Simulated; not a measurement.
# Constant-energy maps of bilayer SnBr₂

Two sheets of SnBr₂, cut from the crystal (space group P3̄m1), with relaxed atoms (a = 4.330 Å in the plane). Each panel shows, at one energy, how strongly the states near the upper side of the sheet fill the zone, whose edge is drawn. Computed with PBEsol (a plane-wave cutoff of 420 eV and 6 × 6 × 1 k-points). Energies count from the highest filled state on the mesh of k-points.

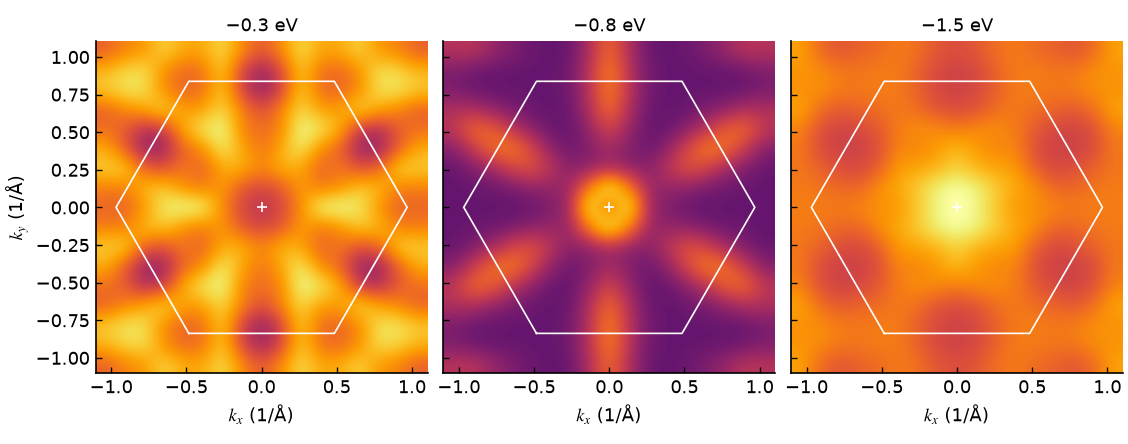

The weight is largest 0.5 1/Å from Γ for −0.3 eV, at Γ for −0.8 eV and around Γ for −1.5 eV.

The maps come from a grid 0.13 1/Å apart, with levels 300 meV wide and colours smoothed between the points, so contours are blurred, and faint weight can be the tail of states at nearby energies. Bright means much weight, and each panel has its own colour scale. Whether SnBr₂ takes this crystal structure at room conditions isn't tested here. Spin–orbit coupling is left out; with Br and Sn it would split and shift some states.

Wall times of the underlying runs (PBEsol, SnBr2, 6 atoms, k-mesh 6×6×1, cutoff 420 eV), all on 2 threads of Arm Neoverse V1, shared host:

| run | wall time |
| --- | --- |
| SCF, states at listed k-points, fields at the nuclei and DOS | 24 s |
| SCF and states at listed k-points | 35 s |
